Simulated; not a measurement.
# YRh₂: crystal structure

YRh₂ in the cubic space group Fd3̄m, a = 7.369 Å. This is the relaxed structure, by PBEsol with D3(BJ) dispersion.

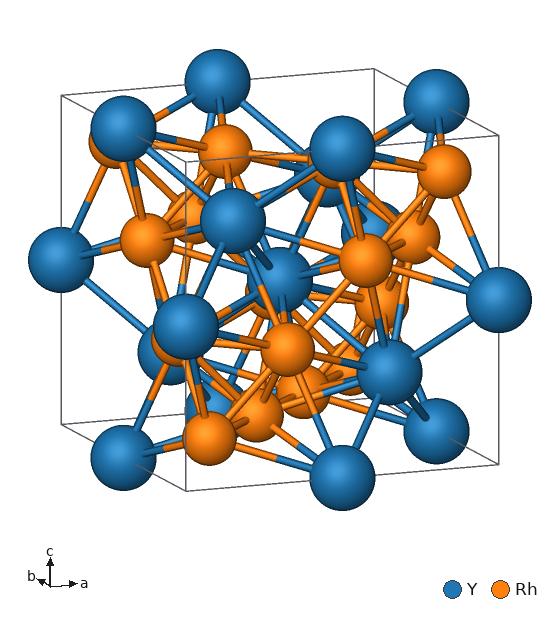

The frame is the conventional cell.

Each Y has twelve Rh and four Y neighbours, twelve at 3.05 Å and four at 3.19 Å. Around each Rh lie six Rh and six Y, at the corners of a distorted icosahedron, six at 2.61 Å and six at 3.05 Å.

With 8 formula units in a cell of 400.1 Å³ the density is 9.79 g/cm³. The relaxed cell's volume is 5.1 % smaller than the measured one.

The run (cell relaxation, PBEsol-D3(BJ), YRh2, 6 atoms, k-mesh 8×8×8, cutoff 420 eV) took 14 s on 4 threads of Arm Neoverse V1, shared host.
